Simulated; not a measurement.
**IrO2 (P4_2/mnm): the Drude term of Re ε in the infrared**

Re ε of IrO2 (P4_2/mnm) along x at low photon energies is read from one computed spectrum; the carriers' damping was typed as γ = 0.05 eV. x, y and z are the Cartesian axes of the input cell.

Cell: a, b, c = 4.505, 4.505, 3.159 Å (primitive vectors), 6 atoms.

Method: PBE, independent particles, k-mesh 8×8×10 with interpolation inside its cells, Gaussian parameter 0.1 eV.

Launch of the response step: `dft run input.yaml --threads 4 --pin off --max-ram 8192MiB --backend cpu --events-out ev --progress --plain --runs-dir out`. The run took 2.3 min, on 4 threads of AMD EPYC (Zen 3) (shared host).

```
photon energy E (eV)  wavelength (µm)    Re ε
                0.25             4.96  -246.5
                0.30             4.13  -169.7
                0.35             3.54  -123.2
                0.40             3.10   -93.2
                0.50             2.48   -57.9
                0.60             2.07   -38.5
                0.70             1.77       ?
```

A Drude term over a constant background gives Re ε = ε_b − ωp²/(E² + γ²), linear in 1/(E² + γ²).

Working, on the rows shown:

| x = 1/(E² + γ²) (eV⁻²) | y = Re ε |
| --- | --- |
| 15.3846 | -246.5 |
| 10.8108 | -169.7 |
| 8 | -123.2 |
| 6.15385 | -93.2 |
| 3.9604 | -57.9 |
| 2.75862 | -38.5 |

Means: x̄ = 7.8447, ȳ = -121.5. Σ(x − x̄)(y − ȳ) = -1803, Σ(x − x̄)² = 109.5. Slope = -1803 / 109.5 = -16.47; intercept = ȳ − slope · x̄ = 7.6668. The line misses the rows shown by at most 0.86.

Problem. Fill in the last column of the withheld row.

Solution. At x = 2.0305 the line gives y = -25.766. The run gave -27.1, so the extrapolation is off by 1.3, 0.6 % of the range in the table.

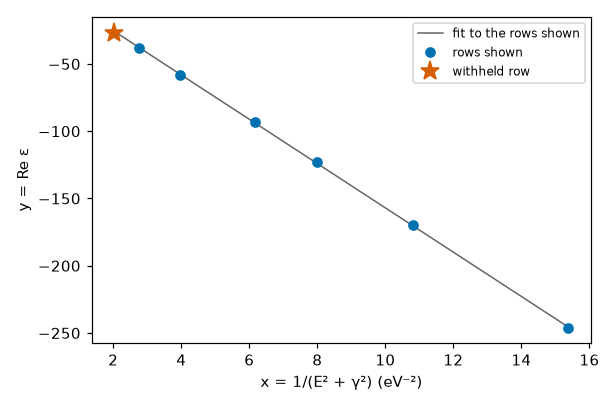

Refitted with all rows, the slope is -16.42 and the intercept 7.1393. These give ωp = √(−slope) = 4.05 eV, against 4.16 eV from the program's Fermi-surface sum, and an intercept of 7.1. Taking the program's Drude term off the rows leaves 19 at the lowest energy and 8 at the highest, so the background isn't constant: interband transitions lie in or near the window, and neither fitted number can be trusted. The cell comes from an older database entry, whose edges can be off by a per cent or so. The values come from a sum over the points of one k-mesh and carry its error, which is largest for Fermi-surface quantities. Spin-orbit coupling is left out.

[Logs are printed without paths, hosts, clocks, repeated set-up lines and the standing remarks that a program may print on its own settings, such as how far it seeks lower states.]
